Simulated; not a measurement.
**C₂H₅NS: trial inputs and their diagnosis**

3 inputs were typed for C₂H₅NS. Each is run as it stands; the log then has to tell whether the result can be used.

Computed with an electronic-structure code, Gaussian basis. Level: the settings change from run to run.

### Step 1. The relaxed structure

The geometry comes from an earlier relaxation with PBE0-D4 in a triple-zeta def2 set; it is a stationary point, not always the lowest conformer.

9 atoms, charge 0, spin multiplicity 1.

Atoms are counted from 1 here; the program's logs count them from 0.

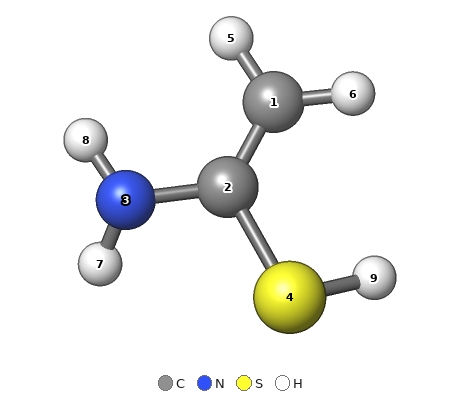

The geometry (carbon grey, nitrogen blue, sulfur yellow, hydrogen white); atoms are numbered from 1 in the order of the file.

Geometry (Å):

```xyz
9
charge 0, multiplicity 1
C     0.6668    0.9912   -0.0255
C    -0.1666   -0.0510   -0.0513
N     0.0137   -1.2031   -0.7960
S    -1.7299   -0.0927    0.7782
H     1.6342    0.9301   -0.5106
H     0.3942    1.9234    0.4461
H    -0.2246   -2.0613   -0.3230
H     0.8949   -1.2521   -1.2832
H    -1.3941    0.7692    1.7481
```

### Step 2. Attempt 1

in.yaml reads:

```yaml
crystal:
  periodic: [false, false, false]
  atoms:
    - {symbol: C, position_ang: [0.666811, 0.991187, -0.025486]}
    - {symbol: C, position_ang: [-0.166608, -0.050970, -0.051253]}
    - {symbol: N, position_ang: [0.013697, -1.203104, -0.796000]}
    - {symbol: S, position_ang: [-1.729900, -0.092739, 0.778240]}
    - {symbol: H, position_ang: [1.634195, 0.930112, -0.510584]}
    - {symbol: H, position_ang: [0.394187, 1.923434, 0.446102]}
    - {symbol: D, position_ang: [-0.224613, -2.061340, -0.322951]}
    - {symbol: H, position_ang: [0.894924, -1.252061, -1.283225]}
    - {symbol: H, position_ang: [-1.394094, 0.769182, 1.748057]}
basis:
  gaussian: {orbitals: def2-mTZVP}
hamiltonian: {xc: {name: r2SCANh}}
scf: {lower_state_search: full}
```

The run is started by

```console
> dft run in.yaml --threads 2 --pin off --events-out ev --progress --plain --max-ram 4352MiB
```

Output:

```text
Error: YAML parse error: error: line 10 column 16: `D` is not an element symbol (H … Og, case-exact)
  --> <input>:10:16
   |
 8 |     - {symbol: H, position_ang: [1.634195, 0.930112, -0.510584]}
 9 |     - {symbol: H, position_ang: [0.394187, 1.923434, 0.446102]}
10 |     - {symbol: D, position_ang: [-0.224613, -2.061340, -0.322951]}
   |                ^ `D` is not an element symbol (H … Og, case-exact)
11 |     - {symbol: H, position_ang: [0.894924, -1.252061, -1.283225]}
12 |     - {symbol: H, position_ang: [-1.394094, 0.769182, 1.748057]}
   |
```

It took 0.05 s on 2 threads of Arm Neoverse V1, shared host.

Diagnosis: The program refused the input. An element symbol is wrong. Cure: correct the symbol.

### Step 3. Attempt 2

in.yaml reads:

```yaml
crystal:
  periodic: [false, false, false]
  atoms:
    - {symbol: C, position_ang: [1.260090, 1.873072, -0.048161]}
    - {symbol: C, position_ang: [-0.314843, -0.096320, -0.096853]}
    - {symbol: N, position_ang: [0.025883, -2.273538, -1.504223]}
    - {symbol: S, position_ang: [-3.269039, -0.175252, 1.470661]}
    - {symbol: H, position_ang: [3.088183, 1.757658, -0.964864]}
    - {symbol: H, position_ang: [0.744906, 3.634765, 0.843011]}
    - {symbol: H, position_ang: [-0.424458, -3.895370, -0.610289]}
    - {symbol: H, position_ang: [1.691162, -2.366054, -2.424944]}
    - {symbol: H, position_ang: [-2.634456, 1.453543, 3.303351]}
basis:
  gaussian: {orbitals: pcseg-2}
magnetization: {spin_polarized: true, initial_magnetization: 0}
hamiltonian: {xc: {name: wB97X}}
scf: {lower_state_search: full}
```

Launched as before.

Output:

```text
Functional definition: wB97X
  name "wB97X"
  cite "Chai & Head-Gordon, J. Chem. Phys. 128, 084106 (2008) doi:10.1063/1.2834918"
  cite "Becke, J. Chem. Phys. 107, 8554 (1997) doi:10.1063/1.475007"
  parameter omega = 0.3/bohr
  parameter cx = 0.157706
  parameter cx1 = 0.726479
  parameter cx2 = 1.04760
  parameter cx3 = -5.70635
  parameter cx4 = 13.2794
  parameter css1 = -4.33879
  parameter css2 = 18.2308
  parameter css3 = -31.7430
  parameter css4 = 17.2901
  parameter cos1 = 2.37031
  parameter cos2 = -11.3995
  parameter cos3 = 6.58405
  parameter cos4 = -3.78132
  # The coefficients of nought are those of the uniform gas.
  exchange = spin_sum(e_x_unif_sr(omega)*poly(b97_u_x, 1 - cx, cx1, cx2, cx3, cx4)) + cx*exact_x_sr(omega)
      + exact_x_lr(omega)
  correlation = spin_sum(e_c_pw_same_spin*poly(b97_u_same, 1, css1, css2, css3, css4))
      + integral(e_c_pw_opposite_spin*poly(b97_u_opposite, 1, cos1, cos2, cos3, cos4))
987 factors; their error is unknown
249 factors; integrals over basis functions are off by at most 4.8e-5 eV
mean field evaluation 1: about -14425.1992 eV, gradient 5.0e1 eV
mean field evaluation 2: about -14164.2999 eV, gradient 1.7e2 eV
mean field evaluation 4: about -14429.1663 eV, gradient 5.0e1 eV
mean field evaluation 8: about -14444.1962 eV, gradient 2.9e0 eV
mean field evaluation 16: about -14444.2667 eV, gradient 2.4e-2 eV
mean field evaluation 32: about -14444.2668 eV, gradient 3.0e-3 eV
mean field evaluation 64: about -14441.2791 eV, gradient 2.0e1 eV
mean field evaluation 96: about -14449.5107 eV, gradient 2.5e-2 eV
mean field evaluation 128: about -14449.2394 eV, gradient 3.1e-1 eV
Error: SIGTERM received: run cancelled behind 149 evaluations of the mean field
```

Wall time 91 s (2 threads of Arm Neoverse V1, shared host).

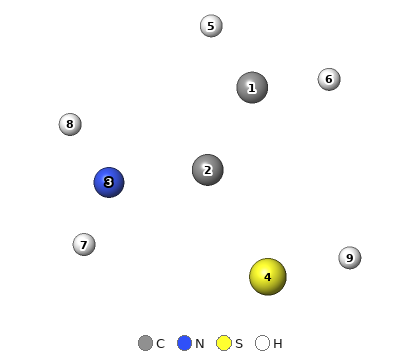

The geometry of this input.

What is wrong: The run hit its time limit. The coordinates are in bohr but typed as ångström. The shortest distance is 1.91 Å (N3–H8), against 1.01 Å in the relaxed molecule. Cure: take the coordinates from the file in ångström.

### Step 4. Attempt 3

in.yaml reads:

```yaml
crystal:
  periodic: [false, false, false]
  atoms:
    - {symbol: C, position_ang: [0.666811, 0.991187, -0.025486]}
    - {symbol: C, position_ang: [-0.166608, -0.050970, -0.051253]}
    - {symbol: N, position_ang: [0.013697, -1.203104, -0.796000]}
    - {symbol: S, position_ang: [-1.729900, -0.092739, 0.778240]}
    - {symbol: H, position_ang: [1.634195, 0.930112, -0.510584]}
    - {symbol: H, position_ang: [0.394187, 1.923434, 0.446102]}
    - {symbol: H, position_ang: [-0.224613, -2.061340, -0.322951]}
    - {symbol: H, position_ang: [0.894924, -1.252061, -1.283225]}
    - {symbol: H, position_ang: [-1.394094, 0.769182, 1.748057]}
basis:
  gaussian: {orbitals: ANO-RCC-VTZP}
total_charge: -4
magnetization: {spin_polarized: true, initial_magnetization: 0}
hamiltonian: {xc: {name: LC-wPBE}}
output: {forces: true}
```

Same command.

Output:

```text
Functional definition: LC-wPBE
  name "LC-wPBE"
  cite "Vydrov & Scuseria, J. Chem. Phys. 125, 234109 (2006) doi:10.1063/1.2409292"
  cite "Heyd & Scuseria, J. Chem. Phys. 120, 7274 (2004) doi:10.1063/1.1668634"
  cite "Ernzerhof & Perdew, J. Chem. Phys. 109, 3313 (1998) doi:10.1063/1.476928"
  cite "Perdew, Burke & Ernzerhof, Phys. Rev. Lett. 77, 3865 (1996) doi:10.1103/PhysRevLett.77.3865"
  parent pbe
  parameter omega = 0.4/bohr
  exchange = pbe_x_sr(omega) + exact_x_lr(omega)
  correlation = pbe_c
1282 factors; their error is unknown
491 factors; integrals over basis functions are off by at most 3.4e-5 eV
mean field evaluation 1: about -14327.6944 eV, gradient 1.3e2 eV
mean field evaluation 2: about -14137.0243 eV, gradient 2.7e2 eV
mean field evaluation 4: about -14474.3317 eV, gradient 4.0e1 eV
mean field evaluation 8: about -14486.1769 eV, gradient 1.2e0 eV
mean field evaluation 16: about -14486.3708 eV, gradient 5.4e-2 eV
mean field evaluation 32: about -14486.3711 eV, gradient 3.1e-3 eV
mean field evaluation 64: about -14487.0651 eV, gradient 7.4e-1 eV
mean field evaluation 96: about -14487.2200 eV, gradient 2.4e-5 eV
mean field evaluation 128: about -14487.1964 eV, gradient 4.3e-4 eV
mean field evaluation 160: about -14487.1367 eV, gradient 1.7e-1 eV
a density is far from that of the atoms, so the factors are made again for it
1254 factors; integrals over basis functions are off by at most 8.0e-4 eV
500 factors; integrals over basis functions are off by at most 6.7e-6 eV
Error: SIGTERM received: run cancelled behind 179 evaluations of the mean field
```

Run time: 91 s. Hardware: 2 threads of Arm Neoverse V1, shared host.

**Diagnosis.** Time ran out. The charge is far from anything that the molecule holds. It asks for charge -4; the species has 0. To mend it, type the charge that the molecule really has.

### Step 5. Summary

```csv
attempt,level,ended,cause,time
1,r2SCANh/def2-mTZVP,refused,an element symbol is wrong,0.05 s
2,wB97X/pcseg-2,timeout,the coordinates are in bohr but typed as ångström,91 s
3,LC-wPBE/ANO-RCC-VTZP,timeout,the charge is far from anything that the molecule holds,91 s
```

**Reading.** 1 refused, 2 timeout. A refusal costs next to no computing time.
